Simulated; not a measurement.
# Ge_Al (0) in a 54-atom cell of AlN (F-43m)

Aim: the structure, spin and electronic states of Ge_Al in AlN (F-43m) with charge 0. The model is a cell of 54 host atoms with 1 Al taken out and 1 Ge put in.

Program: an electronic-structure code. Level of theory: plane-wave PAW DFT, r2SCAN; relaxation and single points of a defect supercell. Results are calculated unless marked as measured.

### 1. The structure

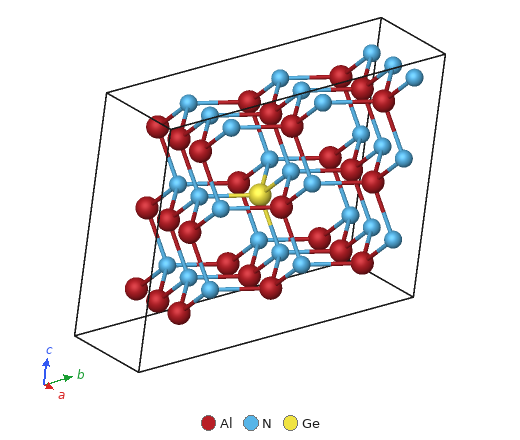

Start, viewed slightly off an axis; aluminium red, nitrogen blue, germanium yellow.

The cell holds 54 atoms: 26 Al, 27 N and 1 Ge. Cell: a = 9.269 Å, b = 9.269 Å, c = 9.269 Å, α = 60.0°, β = 60.0°, γ = 60.0°. It derives from AlN (space group F-43m). Nearest the centre at fractional (0.333, 0.667, 0.667): Ge35 at 0.00 Å, N34 at 1.89 Å, N30 at 1.89 Å, N18 at 1.89 Å, N36 at 1.89 Å, Al23 at 3.09 Å, Al31 at 3.09 Å, Al5 at 3.09 Å.

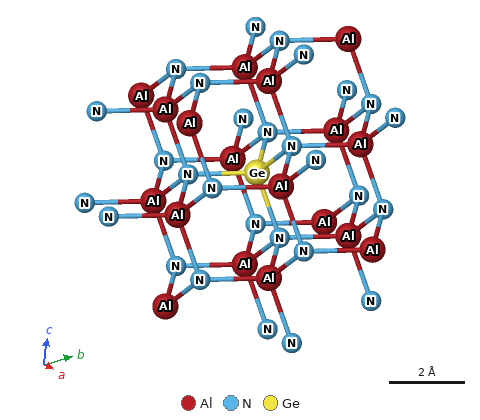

The atoms within 5 Å of the centre.

Coordinates:

```xyz
54
Lattice="0.0000 6.5542 6.5542 6.5542 0.0000 6.5542 6.5542 6.5542 0.0000" Properties=species:S:1:pos:R:3 pbc="T T T"
Al    0.0000    0.0000    0.0000
N     1.0924    1.0924    1.0924
Al    2.1847    2.1847    0.0000
N     3.2771    3.2771    1.0924
Al    4.3695    4.3695    0.0000
N     5.4618    5.4618    1.0924
Al    2.1847    0.0000    2.1847
N     3.2771    1.0924    3.2771
Al    4.3695    2.1847    2.1847
N     5.4618    3.2771    3.2771
Al    6.5542    4.3695    2.1847
N     7.6466    5.4618    3.2771
Al    4.3695    0.0000    4.3695
N     5.4618    1.0924    5.4618
Al    6.5542    2.1847    4.3695
N     7.6466    3.2771    5.4618
Al    8.7389    4.3695    4.3695
N     9.8313    5.4618    5.4618
Al    0.0000    2.1847    2.1847
N     1.0924    3.2771    3.2771
Al    2.1847    4.3695    2.1847
N     3.2771    5.4618    3.2771
Al    4.3695    6.5542    2.1847
N     5.4618    7.6466    3.2771
Al    2.1847    2.1847    4.3695
N     3.2771    3.2771    5.4618
Al    4.3695    4.3695    4.3695
N     5.4618    5.4618    5.4618
Al    6.5542    6.5542    4.3695
N     7.6466    7.6466    5.4618
Al    4.3695    2.1847    6.5542
N     5.4618    3.2771    7.6466
Al    6.5542    4.3695    6.5542
N     7.6466    5.4618    7.6466
Ge    8.7389    6.5542    6.5542
N     9.8313    7.6466    7.6466
Al    0.0000    4.3695    4.3695
N     1.0924    5.4618    5.4618
Al    2.1847    6.5542    4.3695
N     3.2771    7.6466    5.4618
Al    4.3695    8.7389    4.3695
N     5.4618    9.8313    5.4618
Al    2.1847    4.3695    6.5542
N     3.2771    5.4618    7.6466
Al    4.3695    6.5542    6.5542
N     5.4618    7.6466    7.6466
Al    6.5542    8.7389    6.5542
N     7.6466    9.8313    7.6466
Al    4.3695    4.3695    8.7389
N     5.4618    5.4618    9.8313
Al    6.5542    6.5542    8.7389
N     7.6466    7.6466    9.8313
Al    8.7389    8.7389    8.7389
N     9.8313    9.8313    9.8313
```

Screening for the image-charge correction: ε∞ = 4.64, ε0 = 8.51, computed on the host (DFPT, PBEsol, on the r2SCAN cell), and a cell off the functional's own equilibrium shifts the ionic part.

The cell's shortest repeat is 9.3 Å.

The run is spin-polarised, with the moment locked to 1 μB.

### 2. Relaxation, r2SCAN

Each atom starts 0.05 Å or so off its site in a random direction: a symmetric start keeps its symmetry, and would miss off-centre moves and Jahn–Teller distortions. Forces are taken at one point at (¼, ¼, ¼). The electron count is odd, so at least one spin is unpaired; this run locks the moment at 1 μB.

Input file q0_M1.relax/input.yaml:

```yaml
crystal:
  lattice:
    - [0.0, 2.18472995, 2.18472995]
    - [2.18472995, 0.0, 2.18472995]
    - [2.18472995, 2.18472995, 0.0]
  atoms:
    - { symbol: Al, position: [0.0, 0.0, 0.0] }
    - { symbol: "N", position: [0.25, 0.25, 0.25] }
  supercell: [3, 3, 3]
  defects: [{ substitution: { at: 34, symbol: Ge } }]
basis:
  ecutwfc: 500
  xc_grid: 2
hamiltonian:
  xc: r2scan
  pseudopotentials: { kind: paw, paw: { folder: soft_1 } }
kpoints:
  mp_grid: { grid: [1, 1, 1], shift: [0.25, 0.25, 0.25] }
magnetization:
  spin_polarized: true
  initial_magnetization: 1
  spin_locking: { lock_magnetization: hard }
scf:
  occupations: { method: fixed }
  max_iter: 100
output:
  forces: true
  charged_corrections: { epsilon: 4.64, static_epsilon: 8.51 }
relax:
  f_tol: 0.02
  max_steps: 80
  random_displacement: { amplitude: 0.05, seed: 9139 }
checkpoint:
  write: "../q0_M1.relax.run"
  compress: false
  write_wavefunctions: true
  write_every: 100000
```

Launch:

```console
dft run input.yaml --threads 4 --pin off --max-ram 7536MiB --backend cpu --events-out ev --progress --plain --runs-dir out
```

Numbers of over 12 decimals in the logs are rounded to 6 here.

The program printed:

```text
[... repeated set-up lines and file paths are left out, and long positions are rounded to six places ...]
Warning: This run holds its total moment fixed (magnetization.spin_locking.lock_magnetization: hard) and mixes its density by anderson or broyden (scf.mixing.algorithm, typed or taken by auto). [...]
Engine: dft, aarch64-unknown-linux-gnu
Pseudopotentials: kind: paw
Pseudopotential: Al, paw, valence charge 3, recommended cutoff 500 eV (meta_gga), soft_1/Al.paw
Pseudopotential: N, paw, valence charge 5, recommended cutoff 500 eV (meta_gga), soft_1/N.paw
Pseudopotential: Ge, paw, valence charge 14, recommended cutoff 500 eV (meta_gga), soft_1/Ge.paw
Functional definition: r2SCAN
  parameter k0 = 0.174
  parameter k1 = 0.065
  parameter a1 = 4.9479
  exchange = r2scan_x(k0 = k0, k1 = k1, a1 = a1)
  correlation = r2scan_c
Crystal: 54 atoms, lattice volume = 563.102 Å³
Basis set: ecut = 500 eV, 14331 PW (Γ), exchange–correlation on 144×144×144 points (8 copies of the dense FFT grid, shifted against one another)
Bands: 168, of which v1, the nominal top of the filled ones, is band 114 counted from 1 (113 counted from 0)
Symmetry: 1 space group operations
k-points: 1
Non-local potential: Al, projectors of the file, l = 0: 2, l = 1: 2, l = 2: 1
Non-local potential: N, projectors of the file, l = 0: 2, l = 1: 2, l = 2: 1
Non-local potential: Ge, projectors of the file, l = 0: 2, l = 1: 2, l = 2: 3, l = 3: 1
PAW form: soft (Blöchl's): semilocal exchange-correlation on the pseudo side does not see the compensation charge
PAW frozen core: Al, regenerated for the run's functional (the file was generated under x = pbe(κ = 0.804, μ = 0.219515), c = pbe(β = 0.066725))
PAW frozen core: N, regenerated for the run's functional (the file was generated under x = pbe(κ = 0.804, μ = 0.219515), c = pbe(β = 0.066725))
PAW frozen core: Ge, regenerated for the run's functional (the file was generated under x = pbe(κ = 0.804, μ = 0.219515), c = pbe(β = 0.066725))
PAW one-centre angular grid: Al, 302 points (default); XC on 160 Gauss nodes
PAW one-centre angular grid: N, 302 points (default); XC on 160 Gauss nodes
PAW one-centre angular grid: Ge, 590 points (default); XC on 160 Gauss nodes
Initial density: superposition of atomic densities (chi_scale 0.1, normalization cell, long waves kept (reshape's long-wave potential 0.03 eV rms))
Starting moments: Σ|m| = 1 μB on 54 of 54 sites
Initial wavefunctions: pseudopotential atomic-orbital guess
Functional: x = r2scan, c = r2scan; τ floored in thin density (d = 2e-4 eV/Å³)
SCF iter   1: F=—  HF=-28850.680980 eV  |F-HF|=—  |Δ(HF+E_count)|=         —  Δρ=6.89e-2 (↑6.84e-2 ↓6.89e-2)  dr2=1.31e2  dr2_τ=3.72e0  dr2_m=8.46e-3  M=1.000 μB ∫|m|=1.009 μB  β_m=1.20  ethr=3.10e-3  ⟨swp⟩=5.0  Hψ=1150  notcnv=0  defer=102
preconditioner: auto → Resta (q_TF=auto, 2.345 Å⁻¹)  ε∞=3.3  [insulator: Δε(μ)=0.765 eV  Ē_g=15.300 eV  n_scr=112 (ndim 8)  ℏωp=23.1 eV  f_vac=0.000  ε∞_Penn≈3.3]
spin=Collinear: Resta preconditioning applied to the charge; magnetization (m = ρ↑ − ρ↓) channel mixes plain (no charge-response kernel on spin).
SCF iter   2: F=—  HF=-28824.777448 eV  |F-HF|=—  |Δ(HF+E_count)|=    2.59e1  Δρ=3.57e-2 (↑3.57e-2 ↓3.56e-2)  dr2=3.51e1  dr2_τ=2.85e-1  dr2_m=4.32e-3  M=1.000 μB ∫|m|=1.082 μB  β_m=1.20  ethr=3.10e-3  ⟨swp⟩=3.0  Hψ=582  notcnv=0  defer=103  κ⁻¹=1.0e0(r=1)
SCF iter   3: F=—  HF=-28820.755588 eV  |F-HF|=—  |Δ(HF+E_count)|=    4.02e0  Δρ=1.82e-2 (↑1.82e-2 ↓1.78e-2)  dr2=4.39e0  dr2_τ=4.70e-2  dr2_m=5.34e-3  M=1.000 μB ∫|m|=1.142 μB  β_m=1.20  ethr=3.10e-3  ⟨swp⟩=2.0  Hψ=575  notcnv=0  defer=104  κ⁻¹=5.9e-2(r=2)
SCF iter   4: F=—  HF=-28821.256862 eV  |F-HF|=—  |Δ(HF+E_count)|=   5.01e-1  Δρ=1.21e-2 (↑1.21e-2 ↓1.20e-2)  dr2=1.70e0  dr2_τ=2.34e-2  dr2_m=4.24e-4  M=1.000 μB ∫|m|=1.152 μB  β_m=1.20  ethr=1.93e-3  ⟨swp⟩=2.0  Hψ=360  notcnv=0  defer=102  κ⁻¹=6.0e-3(r=3)
SCF iter   5: F=—  HF=-28821.407849 eV  |F-HF|=—  |Δ(HF+E_count)|=   1.51e-1  Δρ=1.68e-3 (↑1.47e-3 ↓1.68e-3)  dr2=2.94e-2  dr2_τ=7.75e-4  dr2_m=2.51e-3  M=1.000 μB ∫|m|=1.167 μB  β_m=1.20  ethr=7.47e-4  ⟨swp⟩=3.5  Hψ=465  notcnv=0  defer=102  κ⁻¹=1.8e-4(r=4)
SCF iter   6: F=—  HF=-28821.424290 eV  |F-HF|=—  |Δ(HF+E_count)|=   1.64e-2  Δρ=8.75e-4 (↑8.75e-4 ↓8.49e-4)  dr2=1.06e-2  dr2_τ=1.36e-4  dr2_m=1.17e-4  M=1.000 μB ∫|m|=1.130 μB  β_m=1.20  ethr=1.29e-5  ⟨swp⟩=3.5  Hψ=473  notcnv=0  defer=105  κ⁻¹=4.5e-5(r=5)
SCF iter   7: F=—  HF=-28821.425859 eV  |F-HF|=—  |Δ(HF+E_count)|=   1.57e-3  Δρ=5.70e-4 (↑5.70e-4 ↓5.67e-4)  dr2=4.04e-3  dr2_τ=6.70e-5  dr2_m=1.61e-5  M=1.000 μB ∫|m|=1.136 μB  β_m=1.20  ethr=4.68e-6  ⟨swp⟩=2.0  Hψ=426  notcnv=0  defer=105  κ⁻¹=2.5e-5(r=6)
SCF iter   8: F=—  HF=-28821.426792 eV  |F-HF|=—  |Δ(HF+E_count)|=   9.34e-4  Δρ=2.14e-4 (↑2.05e-4 ↓2.14e-4)  dr2=6.42e-4  dr2_τ=7.19e-6  dr2_m=1.55e-5  M=1.000 μB ∫|m|=1.134 μB  β_m=1.20  ethr=1.78e-6  ⟨swp⟩=2.5  Hψ=535  notcnv=0  defer=105  κ⁻¹=4.4e-6(r=7)
SCF iter   9: F=—  HF=-28821.427038 eV  |F-HF|=—  |Δ(HF+E_count)|=   2.46e-4  Δρ=9.57e-5 (↑8.78e-5 ↓9.57e-5)  dr2=1.74e-4  dr2_τ=1.74e-6  dr2_m=3.73e-6  M=1.000 μB ∫|m|=1.132 μB  β_m=1.20  ethr=2.83e-7  ⟨swp⟩=2.5  Hψ=430  notcnv=0  defer=105  κ⁻¹=1.2e-6(r=8)
SCF iter  10: F=—  HF=-28821.427089 eV  |F-HF|=—  |Δ(HF+E_count)|=   5.13e-5  Δρ=3.97e-5 (↑3.97e-5 ↓3.65e-5)  dr2=2.85e-5  dr2_τ=3.14e-7  dr2_m=1.20e-6  M=1.000 μB ∫|m|=1.133 μB  β_m=1.20  ethr=7.66e-8  ⟨swp⟩=2.5  Hψ=493  notcnv=0  defer=105  κ⁻¹=7.8e-7(r=8)
SCF iter  11: F=—  HF=-28821.427090 eV  |F-HF|=—  |Δ(HF+E_count)|=   8.47e-7  Δρ=2.04e-5 (↑1.98e-5 ↓2.04e-5)  dr2=6.38e-6  dr2_τ=1.08e-7  dr2_m=1.01e-7  M=1.000 μB ∫|m|=1.133 μB  β_m=1.20  ethr=4.41e-9  ⟨swp⟩=4.0  Hψ=881  notcnv=0  κ⁻¹=2.0e-6(r=8)
SCF iter  12: F=—  HF=-28821.427089 eV  |F-HF|=—  |Δ(HF+E_count)|=   4.51e-7  Δρ=1.03e-5 (↑1.01e-5 ↓1.03e-5)  dr2=1.18e-6  dr2_τ=2.94e-8  dr2_m=4.41e-8  M=1.000 μB ∫|m|=1.133 μB  β_m=1.20  ethr=2.81e-9  ⟨swp⟩=3.5  Hψ=747  notcnv=0  κ⁻¹=6.0e-7(r=8)
SCF iter  13: F=-28821.427090 eV  HF=-28821.427090 eV  |F-HF|=4.83e-8  |Δ(HF+E_count)|=   3.14e-7  Δρ=5.11e-6 (↑5.11e-6 ↓4.82e-6)  dr2=3.12e-7  dr2_τ=6.62e-9  dr2_m=9.29e-9  M=1.000 μB ∫|m|=1.133 μB  ethr=5.21e-10  ⟨swp⟩=2.5  Hψ=653  notcnv=0
SCF 1 converged in 13 iterations: F = -28821.427090 eV  dr2 = 3.12e-7
  greatest PAW one-centre occupation: 0.998 electrons in one spin orbital (limit 2), on the Ge atom at site 34 (counted from 0), in its partial waves of l = 2
relax step   1: F+E_penalty+E_count = -28821.42708968 eV  Δ(F+E_penalty+E_count) = +0.000e0 eV  max|allowed force component| = 1.678e0 eV/Å  Δτ_max = 0.0000 Å  (13 SCF iters, dr2 threshold 1.00e-5 eV, accepted)
[... the SCF cycles and remarks between the steps are left out from here to the last step ...]
relax step   2: F+E_penalty+E_count = -28822.47928678 eV  Δ(F+E_penalty+E_count) = -1.052e0 eV  max|allowed force component| = 9.428e-1 eV/Å  Δτ_max = 0.0743 Å  (8 SCF iters, dr2 threshold 1.00e-4 eV, accepted)
relax step   3: F+E_penalty+E_count = -28822.93247057 eV  Δ(F+E_penalty+E_count) = -4.532e-1 eV  max|allowed force component| = 3.286e-1 eV/Å  Δτ_max = 0.0996 Å  (8 SCF iters, dr2 threshold 5.56e-5 eV, accepted)
relax step   4: F+E_penalty+E_count = -28822.96689495 eV  Δ(F+E_penalty+E_count) = -3.442e-2 eV  max|allowed force component| = 1.320e-1 eV/Å  Δτ_max = 0.0321 Å  (7 SCF iters, dr2 threshold 1.31e-5 eV, accepted)
relax step   5: F+E_penalty+E_count = -28822.96914631 eV  Δ(F+E_penalty+E_count) = -2.251e-3 eV  max|allowed force component| = 4.586e-2 eV/Å  Δτ_max = 0.0064 Å  (7 SCF iters, dr2 threshold 2.12e-6 eV, accepted)
SCF iter   1: F=—  HF=-28822.969631 eV  |F-HF|=—  |Δ(HF+E_count)|=         —  Δρ=1.16e-4 (↑9.90e-5 ↓1.16e-4)  dr2=1.42e-4  dr2_τ=7.65e-5  dr2_m=3.55e-6  M=1.000 μB ∫|m|=1.141 μB  β_m=1.20  ethr=4.97e-7  ⟨swp⟩=4.5  Hψ=671  notcnv=0  defer=104
SCF iter   2: F=—  HF=-28822.969662 eV  |F-HF|=—  |Δ(HF+E_count)|=   3.03e-5  Δρ=7.44e-5 (↑7.44e-5 ↓7.15e-5)  dr2=6.52e-5  dr2_τ=1.56e-7  dr2_m=1.27e-7  M=1.000 μB ∫|m|=1.142 μB  β_m=1.20  ethr=6.26e-8  ⟨swp⟩=2.0  Hψ=538  notcnv=0  defer=101  κ⁻¹=1.0e0(r=1)
SCF iter   3: F=—  HF=-28822.969414 eV  |F-HF|=—  |Δ(HF+E_count)|=   2.47e-4  Δρ=3.71e-5 (↑3.48e-5 ↓3.71e-5)  dr2=1.72e-5  dr2_τ=6.02e-8  dr2_m=3.42e-8  M=1.000 μB ∫|m|=1.142 μB  β_m=1.20  ethr=2.87e-8  ⟨swp⟩=2.0  Hψ=423  notcnv=0  defer=101  κ⁻¹=1.4e-1(r=2)
SCF iter   4: F=—  HF=-28822.969414 eV  |F-HF|=—  |Δ(HF+E_count)|=   5.78e-7  Δρ=9.97e-6 (↑9.00e-6 ↓9.97e-6)  dr2=1.65e-6  dr2_τ=9.14e-9  dr2_m=2.02e-8  M=1.000 μB ∫|m|=1.142 μB  β_m=1.20  ethr=7.59e-9  ⟨swp⟩=2.0  Hψ=460  notcnv=0  defer=101  κ⁻¹=4.7e-3(r=3)
SCF iter   5: F=—  HF=-28822.969414 eV  |F-HF|=—  |Δ(HF+E_count)|=   6.59e-7  Δρ=6.20e-6 (↑6.20e-6 ↓5.41e-6)  dr2=5.81e-7  dr2_τ=2.87e-9  dr2_m=6.68e-9  M=1.000 μB ∫|m|=1.142 μB  β_m=1.20  ethr=7.28e-10  ⟨swp⟩=2.0  Hψ=423  notcnv=0  defer=101  κ⁻¹=2.0e-3(r=4)
SCF iter   6: F=—  HF=-28822.969414 eV  |F-HF|=—  |Δ(HF+E_count)|=   1.83e-7  Δρ=2.64e-6 (↑2.23e-6 ↓2.64e-6)  dr2=9.02e-8  dr2_τ=6.75e-10  dr2_m=2.24e-9  M=1.000 μB ∫|m|=1.142 μB  β_m=1.20  ethr=4.41e-11  ⟨swp⟩=2.0  Hψ=1020  notcnv=0  κ⁻¹=5.5e-4(r=5)
SCF iter   7: F=-28822.969414 eV  HF=-28822.969414 eV  |F-HF|=5.07e-9  |Δ(HF+E_count)|=  1.82e-10  Δρ=9.37e-7 (↑9.37e-7 ↓7.96e-7)  dr2=1.06e-8  dr2_τ=1.24e-10  dr2_m=1.86e-10  M=1.000 μB ∫|m|=1.142 μB  ethr=3.98e-11  ⟨swp⟩=3.5  Hψ=880  notcnv=0
SCF 6 converged in 7 iterations: F = -28822.969414 eV  dr2 = 1.06e-8
relax step   6: F+E_penalty+E_count = -28822.96941445 eV  Δ(F+E_penalty+E_count) = -2.681e-4 eV  max|allowed force component| = 9.248e-3 eV/Å  Δτ_max = 0.0029 Å  (7 SCF iters, accepted)
NSCF: frozen V_eff on 1 k-points
the band table was solved once a step of the walk had ended and its energy, with any forces and stress, was formed, with the checks that follow a solve (1930 applications of the Hamiltonian). They found nothing against the state; [...]
iter 1 solved again at ethr=4.66e-12 eV; its pass at ethr=3.10e-3 eV (dr2=1.06e-8 eV) is discarded
SCF iter   1: F=—  HF=-28822.969414 eV  |F-HF|=—  |Δ(HF+E_count)|=         —  Δρ=9.37e-7 (↑9.37e-7 ↓7.96e-7)  dr2=1.06e-8  dr2_τ=1.24e-10  dr2_m=1.86e-10  M=1.000 μB ∫|m|=1.142 μB  β_m=1.20  ethr=4.66e-12  ⟨swp⟩=1.0  Hψ=940  notcnv=0
SCF iter   2: F=-28822.969414 eV  HF=-28822.969414 eV  |F-HF|=4.38e-9  |Δ(HF+E_count)|=   3.91e-9  Δρ=5.64e-7 (↑5.40e-7 ↓5.64e-7)  dr2=4.85e-9  dr2_τ=3.66e-11  dr2_m=7.50e-12  M=1.000 μB ∫|m|=1.142 μB  ethr=4.66e-12  ⟨swp⟩=2.0  Hψ=571  notcnv=0
SCF 7 converged in 2 iterations: F = -28822.969414 eV  dr2 = 4.85e-9
NSCF: frozen V_eff on 1 k-points
the band table was solved once a step of the walk had ended and its energy, with any forces and stress, was formed, with the checks that follow a solve (1303 applications of the Hamiltonian). They found nothing against the state; [...]
SCF converged after 2 iterations
Stability not checked: this state was not tested for a lower state beside it, because the mixer in use, unlike msr1, does not test its closes by its own steps (another_mixer; see scf.mixing.algorithm and scf.lower_state_search)
Magnetization: 1.0000 μB (114.0000 up, 113.0000 down)
Absolute magnetization: 1.1436 μB (∫|ρ↑−ρ↓|, with the PAW one-centre terms)
Spin contamination: 0.0041 ħ² per cell (⟨S²⟩ above its minimum at these occupations)
Per-site moments (μB) at R_I (Å): [(0.000202062, 0.779635), (0.000970142, 0.777948), (0.00106984, 0.773665), [... 51 left out ...]
Free energy (F): -28822.969414 eV
Harris-Foulkes:  -28822.969414 eV  (|F-HF|=4.38e-9)
Internal energy: -28822.969414 eV  (E = F + TS)
E sigma→0 (E₀):  -28822.969414 eV
Fermi energy:    10.547048 (↑ 10.547048, ↓ 6.861315) eV
--- Per-component energies (eV) ---
  E_band       = 182.130848
  E_kinetic    = 4336.012469
  E_local      = -8539.808642  (includes V_loc(G=0)·N_el)
  E_nonlocal   = 1390.666240
  E_hartree    = 3507.491456
  E_xc         = -2629.081972
  E_vxc        = -3217.340386  (∫ρ·V_xc dr)
  E_paw        = -17892.044465  (= ΣΔE_a)
  E_vpaw       = -974.173715  (= ΣTr[D̂ρ^β])
  E_aug_tail   = -0.000174  (compensation charges beyond the density's cutoff)
  E_vtau       = 171.792119  (kinetic-family band-sum trace: ∫τ·v_τ [+ j·A + Jᵃ·Aᵃ] dr)
  E_ewald      = -8992.757506
  E_core_change = -3.446821  (= ΣΔE_core)
  E_smearing   = -0.000000  (= −TS)
  E_closure    = 0.000000  (closes the sum)
  Σ components = -28822.969414   (vs F -28822.969414, Δ=0.00e0)
--- Forces (eV/Å), atoms counted from 1 ---
  atom   1  Al    -0.00058951    -0.00139535    -0.00112071
  atom   2  N     -0.00235399     0.00165983     0.00095370
  [... 2 atoms left out ...]
  atom   5  Al     0.00100834    -0.00460407     0.00100046
  [... 7 atoms left out ...]
  atom  13  Al     0.00346278    -0.00006902    -0.00009874
  [... 4 atoms left out ...]
  atom  18  N     -0.00219251     0.00608310     0.00494799
  [... 4 atoms left out ...]
  atom  23  Al    -0.00109956     0.00209232    -0.00637551
  [... 6 atoms left out ...]
  atom  30  N     -0.00298565     0.00651948    -0.00233292
  atom  31  Al    -0.00076206    -0.00325236     0.00161932
  [... 2 atoms left out ...]
  atom  34  N     -0.00174920    -0.00470688     0.00600731
  atom  35  Ge     0.00051356    -0.00849704    -0.00938944
  atom  36  N      0.00410404     0.00650707     0.00876474
  [... 16 atoms left out ...]
  atom  53  Al     0.00312877    -0.00517379    -0.00497456
  [... 1 atom left out ...]
  max |Σ_I F_I| component: 1.41e-2 eV/Å
--- Band table (eV) ---
  k-point 0 ↑: bands = ["-16.8017", "-16.8014", "-16.7747", "-16.6857", [... 160 left out ...] "18.0215", "18.6318", "18.6584", "18.6590"]
  k-point 0 ↓: bands = ["-16.7849", "-16.7846", "-16.6796", "-16.6341", [... 160 left out ...] "18.0460", "18.6848", "18.6854", "18.7091"]
--- Relaxed structure (6 steps of the walk, 6 accepted, 0 SCFs on fresh bases) ---
  F+E_penalty+E_count = -28822.96941445 eV   max|allowed force component| = 9.248e-3 eV/Å
  atoms:
    - { symbol: Al, position: [-0.000552, 0.000636, 0.000238] }
    - { symbol: N, position: [0.083125, 0.084081, 0.083689] }
    [... 2 atoms left out ...]
    - { symbol: Al, position: [-0.003127, 0.004699, 0.667329] }
    [... 7 atoms left out ...]
    - { symbol: Al, position: [-0.003122, 0.667670, 0.004338] }
    [... 4 atoms left out ...]
    - { symbol: N, position: [0.072593, 0.757243, 0.756871] }
    [... 4 atoms left out ...]
    - { symbol: Al, position: [0.331679, 0.000439, 0.665276] }
    [... 6 atoms left out ...]
    - { symbol: N, position: [0.423198, 0.406707, 0.756833] }
    - { symbol: Al, position: [0.331668, 0.665649, 6.443495626895501e-5] }
    [... 2 atoms left out ...]
    - { symbol: N, position: [0.423198, 0.757198, 0.406345] }
    - { symbol: Ge, position: [0.324188, 0.658173, 0.657800] }
    - { symbol: N, position: [0.411933, 0.745958, 0.745609] }
    [... 16 atoms left out ...]
    - { symbol: Al, position: [0.666442, 0.665660, 0.665292] }
    [... 1 atom left out ...]
```

It took 2.1 min on 4 threads of Arm Neoverse V1, shared host; peak memory 1.9 GiB; 8.4 min of CPU time.

(Part 1 of 2 ends here.)

[Logs are printed without paths, hosts, clocks, repeated set-up lines and the standing remarks that a program may print on its own settings, such as how far it seeks lower states.]

[Hosts, paths, dates, database ids (printed as entryN), source tags and the programs' standing remarks are cut or masked in the printed files.]

[A defect's name tells the site on which it was built; relaxed atoms can leave that site.]

[For some hosts the program warned that the k-mesh of the response run may be too coarse for force constants and the static dielectric constant; such warnings are not shown here.]
